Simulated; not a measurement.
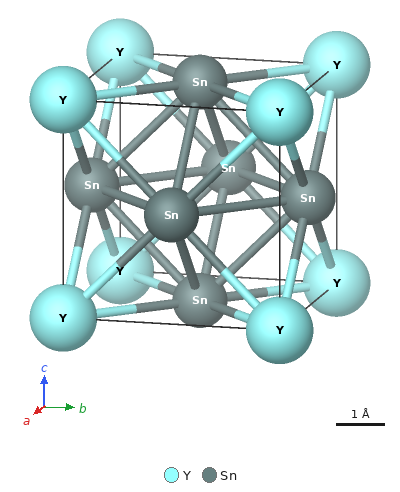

The input geometry (ball-and-stick view of the cell of the calculation, seen slightly off an axis). An atom can appear more than once, as a periodic image. Near neighbours in the periodic cell (some may lie outside the picture): Y has 12 Sn at 3.34 Å; Sn has 8 Sn at 3.34 Å and 4 Y at 3.34 Å.

Field-gradient calculation of YSn3

The run: field-gradient calculation of YSn3 (4 atoms in the cell). Method and program: DFT, PBEsol, all-electron PAW with datasets made for the crystal, scalar-relativistic, no spin polarisation.

The structure derives from an entry of the Crystallography Open Database. Its volume is 1.04 times that of the source entry. It belongs to a series of runs on one base structure; here: volume scaled by 1.04, crystal datasets.

Input
```yaml
crystal:
  lattice:
    - [4.7274017782, 0.0, 0.0]
    - [0.0, 4.7274017782, 0.0]
    - [0.0, 0.0, 4.7274017782]
  atoms:
    - { symbol: "Y", position: [0.0, 0.0, 0.0] }
    - { symbol: Sn, position: [0.0, 0.5, 0.5] }
    - { symbol: Sn, position: [0.5, 0.0, 0.5] }
    - { symbol: Sn, position: [0.5, 0.5, 0.0] }
kpoints:
  mp_grid: { grid: [8, 8, 8] }
scf:
  occupations: { method: fermi_dirac, width: 0.05 }
hamiltonian:
  xc: pbesol
  pseudopotentials: { kind: all_electron, datasets: crystal }
output:
  forces: true
  stress: true
  eigenvalues: true
  efg: { contact_densities: true }
```

Hardware: 1 thread of Intel Xeon (Granite Rapids), 32 GiB of memory available, shared host.

Command:
```bash
dft run input.yaml --threads 1 --pin off --max-ram 4096MiB --backend cpu --events-out ev --progress --plain --runs-dir out
```

Output
```
hamiltonian.pseudopotentials.datasets: crystal makes datasets for this crystal and solves the spheres of its atoms anew in each pass: cutoff 240.0 eV, the density's 960.0 eV; recipe 78463835ef9b.33, for an error of 0.50 meV an atom under PBE, 2.0 meV for the cell; an energy difference from a run of another recipe may be off by several times the error for the cell, under r2SCAN by more, where some 0.1 meV an atom stays at smaller errors; Y in spheres of 1.376 Å, 11 of its electrons in bands; Sn in spheres of 1.376 Å, 14 of its electrons in bands
Y, Sn: output.efg is read without spin–orbit coupling, which moves field gradients at and beside such atoms by some per cent and up to a factor of two; PAW files take it under magnetization.noncollinear and magnetization.spin_orbit
Engine: dft, x86_64-unknown-linux-gnu
Pseudopotentials: kind: all_electron
Pseudopotential: Y, paw, valence charge 11, recommended cutoff 240 eV (normal), crystal/all_electron/pbesol/scalar/gaussian/Y, Koelling and Harmon's equation, gaussian nucleus
Pseudopotential: Sn, paw, valence charge 14, recommended cutoff 240 eV (normal), crystal/all_electron/pbesol/scalar/gaussian/Sn, Koelling and Harmon's equation, gaussian nucleus
Functional definition: PBEsol
  exchange = pbesol_x
  correlation = pbesol_c
Crystal: 4 atoms, lattice volume = 105.650 Å³
Basis set: ecut = 240 eV, 895 PW (Γ), exchange–correlation on 48×48×48 points (8 copies of the dense FFT grid, shifted against one another)
Bands: 32, of which v1, the nominal top of the filled ones, is band 27 counted from 1 (26 counted from 0)
Symmetry: 48 space group operations
Space group: Pm-3m (ITA 221), of the structure as read, at distance tolerance 4.7e-5 Å
k-points: 35 of 512
Non-local potential: Y, projectors of the file, l = 0: 2, l = 1: 2, l = 2: 2
Non-local potential: Sn, projectors of the file, l = 0: 1, l = 1: 1, l = 2: 2
PAW form: soft (Blöchl's): semilocal exchange-correlation on the pseudo side does not see the compensation charge
PAW one-centre angular grid: Y, 590 points (default); XC on its mesh's 1893 points in the sphere
PAW one-centre angular grid: Sn, 590 points (default); XC on its mesh's 1863 points in the sphere
Initial density: superposition of atomic densities (neutral atoms: chi_scale 0, normalization atom)
Initial wavefunctions: pseudopotential atomic-orbital guess
Functional: x = pbesol(κ = 0.804, μ = 0.12345679012345678), c = pbesol(β = 0.046)
iter 1 solved again at ethr=7.31e-4 eV; its pass at ethr=1.00e-1 eV (dr2=3.87e-1 eV) is discarded
SCF iter   1: F=—  HF=-596112.931304 eV  |F-HF|=—  |Δ(HF+E_count)|=         —  Δρ=1.63e-2  dr2=3.87e-1  ethr=7.31e-4  ⟨swp⟩=3.9  Hψ=5680  notcnv=0
preconditioner: auto → Kerker (q_TF=auto, 2.432 Å⁻¹)  [metal: Δε(μ)=0.063 eV  Ē_g=18.062 eV  σ=0.050 eV  W_gap=0.28  n_scr=26 (ndim 8)  ℏωp=25.8 eV  f_vac=0.000  D(μ)=2.65/eV (n_scr^D=18)]
SCF iter   2: F=—  HF=-596112.856413 eV  |F-HF|=—  |Δ(HF+E_count)|=   7.49e-2  Δρ=1.10e-2  dr2=1.84e-1  ethr=7.30e-4  ⟨swp⟩=2.3  Hψ=2247  notcnv=0
iter 3 solved again at ethr=2.33e-5 eV; its pass at ethr=3.48e-4 eV (dr2=1.24e-2 eV) is discarded
SCF iter   3: F=—  HF=-596112.792629 eV  |F-HF|=—  |Δ(HF+E_count)|=   6.38e-2  Δρ=2.66e-3  dr2=1.24e-2  ethr=2.33e-5  ⟨swp⟩=2.3  Hψ=5082  notcnv=0
SCF iter   4: F=—  HF=-596112.791229 eV  |F-HF|=—  |Δ(HF+E_count)|=   1.40e-3  Δρ=1.44e-3  dr2=4.15e-3  ethr=2.33e-5  ⟨swp⟩=2.1  Hψ=2073  notcnv=0  defer=1
SCF iter   5: F=—  HF=-596112.790416 eV  |F-HF|=—  |Δ(HF+E_count)|=   8.13e-4  Δρ=4.14e-4  dr2=3.47e-4  ethr=7.83e-6  ⟨swp⟩=2.8  Hψ=2456  notcnv=0
SCF iter   6: F=—  HF=-596112.790307 eV  |F-HF|=—  |Δ(HF+E_count)|=   1.09e-4  Δρ=1.29e-4  dr2=2.77e-5  ethr=6.54e-7  ⟨swp⟩=3.3  Hψ=2864  notcnv=0
SCF iter   7: F=—  HF=-596112.790298 eV  |F-HF|=—  |Δ(HF+E_count)|=   9.38e-6  Δρ=4.79e-5  dr2=4.24e-6  ethr=5.23e-8  ⟨swp⟩=3.1  Hψ=2330  notcnv=0
SCF iter   8: F=—  HF=-596112.790298 eV  |F-HF|=—  |Δ(HF+E_count)|=   6.75e-9  Δρ=1.97e-5  dr2=6.90e-7  ethr=8.01e-9  ⟨swp⟩=3.4  Hψ=2390  notcnv=0
SCF iter   9: F=-596112.790298 eV  HF=-596112.790298 eV  |F-HF|=2.77e-8  |Δ(HF+E_count)|=   9.42e-8  Δρ=4.30e-6  dr2=3.33e-8  ethr=1.30e-9  ⟨swp⟩=3.1  Hψ=2589  notcnv=0
SCF 1 converged in 9 iterations: F = -596112.790297 eV  dr2 = 3.33e-8
  Residual-converged pass: ⟨swp⟩=4.2  Hψ=2578  notcnv=0  max |occ|·‖R‖ = 6.7e-6 eV (tolerance 6.7e-6 eV)  dr2=3.48e-8  dr2_onsite=2.07e-8  max |Δocc| = 3.3e-9
  greatest PAW one-centre occupation: 0.991 electrons in one spin orbital (limit 2), on the Y atom at site 0 (counted from 0), in its partial waves of l = 0
SCF converged after 9 iterations
Free energy (F): -596112.790297 eV
Harris-Foulkes:  -596112.790297 eV  (|F-HF|=2.77e-8)
Internal energy: -596112.769702 eV  (E = F + TS)
E sigma→0 (E₀):  -596112.780000 eV
Entropy (-TS):   -0.020596 eV (-5.149 meV/atom)
Past the cutoff: the bands carry plane waves up to 1.75 times it, of which those up to 1.5 times it add -0.000381 eV an atom, each by itself; the spheres take 0.000682 eV an atom off the energy for waves past 1.75 times it
By the cutoff:   a pressure is off by up to 0.009 GPa (1.2 times the spheres' own share and the shells' term, over an atom's volume, and 0.004 GPa: a bound that held against runs at twice the plane waves)
Past the cutoffs: a stress includes 0.0026 GPa for waves and charges beyond them, in addition to the slope of what the spheres take
In the spheres:  the bands' charges fall short by 1.1e-6 e at most (sound up to 1e-3)
Fermi energy:    14.306992 eV
--- Per-component energies (eV) ---
  E_band       = -173.315862
  E_kinetic    = 454.590343
  E_local      = -3282.351818  (includes V_loc(G=0)·N_el)
  E_nonlocal   = 650.376322
  E_hartree    = 1565.095237
  E_xc         = -250.317436
  E_vxc        = -313.275077  (∫ρ·V_xc dr)
  E_paw        = -601299.855159  (= ΣΔE_a)
  E_vpaw       = -11789.344937  (= ΣTr[D̂ρ^β])
  E_ewald      = -4926.805335
  E_smearing   = -0.020596  (= −TS)
  E_closure    = 10976.498144  (closes the sum)
  Σ components = -596112.790297   (vs F -596112.790297, Δ=0.00e0)
  The terms above E_closure are by the made datasets' own strengths, without shells solved beside the bands.
--- Forces (eV/Å), atoms counted from 1 ---
  atom   1  Y     -0.00000000     0.00000000    -0.00000000
  atom   2  Sn     0.00000000    -0.00000000     0.00000000
  atom   3  Sn     0.00000000    -0.00000000     0.00000000
  atom   4  Sn     0.00000000    -0.00000000    -0.00000000
  max |Σ_I F_I| component: 3.87e-29 eV/Å
--- Stress (GPa, compression-positive) ---
       -3.018117      -0.000000       0.000000
       -0.000000      -3.018117       0.000000
        0.000000      -0.000000      -3.018117
  P = ⅓ Tr σ = -3.0181 GPa (-30.181 kbar)
--- PAW observables at the nuclei: V_zz in 10²¹ V/m², potentials from the cell's mean, atoms counted from 1 ---
  atom   1  Y  V_zz =    +0.000000   η = 0.0000   by run symmetry: forbidden
            electrostatic potential = -5715.198728 V   contact ρ = 443210.770379 e/Å³
  atom   2  Sn V_zz =   +14.399364   η = 0.0000   by run symmetry: allowed
            electrostatic potential = -8173.133323 V   contact ρ = 1234523.258253 e/Å³
  atom   3  Sn V_zz =   +14.399364   η = 0.0000   by run symmetry: allowed
            electrostatic potential = -8173.133322 V   contact ρ = 1234523.258240 e/Å³
  atom   4  Sn V_zz =   +14.399364   η = 0.0000   by run symmetry: allowed
            electrostatic potential = -8173.133322 V   contact ρ = 1234523.258233 e/Å³
--- Band table (eV; the first three rows and the last of 35) ---
  k-point 0: bands = ["-28.9394", "-8.9584", "-8.9584", "-8.9584", "-7.1874", "-7.1874", "-7.1874", "-7.1834", "-7.0710", "-7.0710", "-7.0309", "-7.0309", "-7.0309", "-7.0256", "-7.0256", "-6.9341", "-6.9341", "-6.9341", "-6.9232", "3.5987", "9.0381", "9.0381", "11.3074", "11.3074", "11.3074", "15.5577", "15.5577", "15.5577", "15.5717", "16.1366"]
  k-point 1: bands = ["-28.9393", "-8.9639", "-8.9603", "-8.9603", "-7.1861", "-7.1780", "-7.1780", "-7.1766", "-7.0697", "-7.0658", "-7.0321", "-7.0298", "-7.0285", "-7.0285", "-7.0254", "-6.9438", "-6.9438", "-6.9341", "-6.9277", "3.7097", "8.4812", "9.1123", "11.3536", "11.3536", "11.7613", "14.7594", "14.9757", "14.9757", "15.5763", "15.9215"]
  k-point 2: bands = ["-28.9391", "-8.9769", "-8.9646", "-8.9646", "-7.1830", "-7.1583", "-7.1511", "-7.1511", "-7.0668", "-7.0517", "-7.0419", "-7.0352", "-7.0250", "-7.0231", "-7.0231", "-6.9710", "-6.9710", "-6.9403", "-6.9341", "4.0361", "7.4545", "9.3186", "11.4687", "11.4687", "12.5738", "13.5732", "14.4043", "14.4043", "15.6227", "16.2123"]
  k-point 34: bands = ["-28.9379", "-8.9757", "-8.9757", "-8.9757", "-7.1321", "-7.1321", "-7.1321", "-7.1034", "-7.1013", "-7.1013", "-7.1013", "-7.0371", "-7.0371", "-7.0371", "-7.0088", "-7.0088", "-6.9362", "-6.9362", "-6.9362", "7.1189", "7.1189", "7.1189", "9.4244", "10.7025", "10.7025", "10.7025", "14.9067", "16.6152", "16.6152", "17.3677"]
```

Key numbers

| quantity | value |
| --- | --- |
| outcome | converged |
| space group (tolerance 0.01 Å) | Pm-3m (221) |
| electrons in bands (core shells apart) | 53 |
| free energy | −596112.7903 eV |
| Fermi energy | 14.307 eV |
| pressure | −3.02 GPa |
| field gradient V_zz (10²¹ V/m²) | Y 0.0000, Sn 14.40, Sn 14.40, Sn 14.40 |
| largest force (length of the vector) | under 0.001 eV/Å |
| wall time | 8.4 s |
| peak memory | 0.59 GiB |

Warnings of the run: the field gradients leave out spin–orbit coupling.
